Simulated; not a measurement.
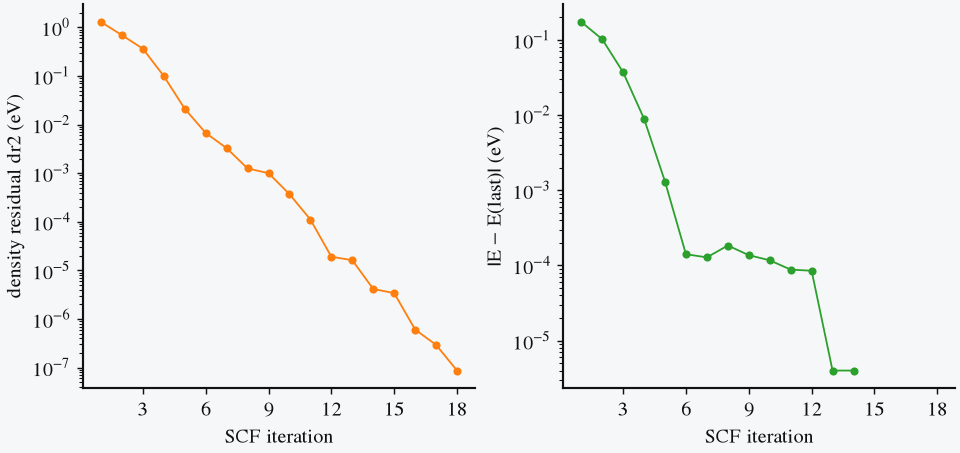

The plot shows the SCF iterations of a calculation: density residual dr2, distance of the Harris–Foulkes energy from its last value. Energy differences below 3 × 10⁻⁶ eV aren't drawn. The starting density is a sum of atomic densities corrected by a trained network.

P12N (slab, 13 atoms in the cell), run with an electronic-structure code.

```
crystal:
  lattice:
    - [6.6450484625, 0.0, 0.0]
    - [-1.6612621156, 5.0957603527, 0.0]
    - [0.0, 0.0, 24.6510754838]
  atoms:
    - { symbol: P, position: [0.4468098299, 0.7872393196, 0.344812542] }
    - { symbol: P, position: [0.9468098299, 0.7872393196, 0.344812542] }
    - { symbol: P, position: [0.1968098299, 0.7872393196, 0.4050213962] }
    - { symbol: P, position: [0.6968098299, 0.7872393196, 0.4050213962] }
    - { symbol: P, position: [0.3031901701, 0.2127606804, 0.4293293915] }
    - { symbol: P, position: [0.8031901701, 0.2127606804, 0.4293293915] }
    - { symbol: P, position: [0.0479243632, 0.1918002927, 0.4898410888] }
    - { symbol: P, position: [0.5479243632, 0.1918002927, 0.4898410888] }
    - { symbol: P, position: [0.4397086399, 0.7619895406, 0.5041806547] }
    - { symbol: P, position: [0.9397086399, 0.7619895406, 0.5041806547] }
    - { symbol: P, position: [0.1711707016, 0.6886724762, 0.559965079] }
    - { symbol: P, position: [0.6711707016, 0.6886724762, 0.559965079] }
    - { symbol: "N", position: [0.2961707016, 1.1886724762, 0.5077603374] }
basis:
  ecutwfc: 420
kpoints:
  mp_grid: { grid: [1, 1, 1] }
hamiltonian:
  xc: pbe
  dispersion: d3bj
scf:
  occupations: { method: gaussian, width: 0.1 }
  max_iter: 80
output:
  forces: true
  eigenvalues: true
efield:
  axis: 3
  dipole_correction: true
  ramp_width: 0.04
```

Command:
```bash
dft run input.yaml --threads 2 --pin off --max-ram 5120MiB --backend cpu --events-out ev --progress --plain --runs-dir out
```

Question: Was self-consistency reached?

Answer: It converged, after 18 iterations. The residual falls at every step.

Question: Read the residual at the first and at the last step drawn.

Answer: It starts near 1 and ends near 9 × 10⁻⁸ eV.

Question: Is anything amiss with this input?

Answer: The input holds a fault (one k-point for a small cell). The SCF closed all the same, which doesn't make the results meaningful for the real system.

Cost: the run behind this (13 atoms in its input) needed 3.8 s of wall time on 2 threads of Arm Neoverse V2, with a peak memory of 0.57 GiB. The host was shared, and the program was a development build.
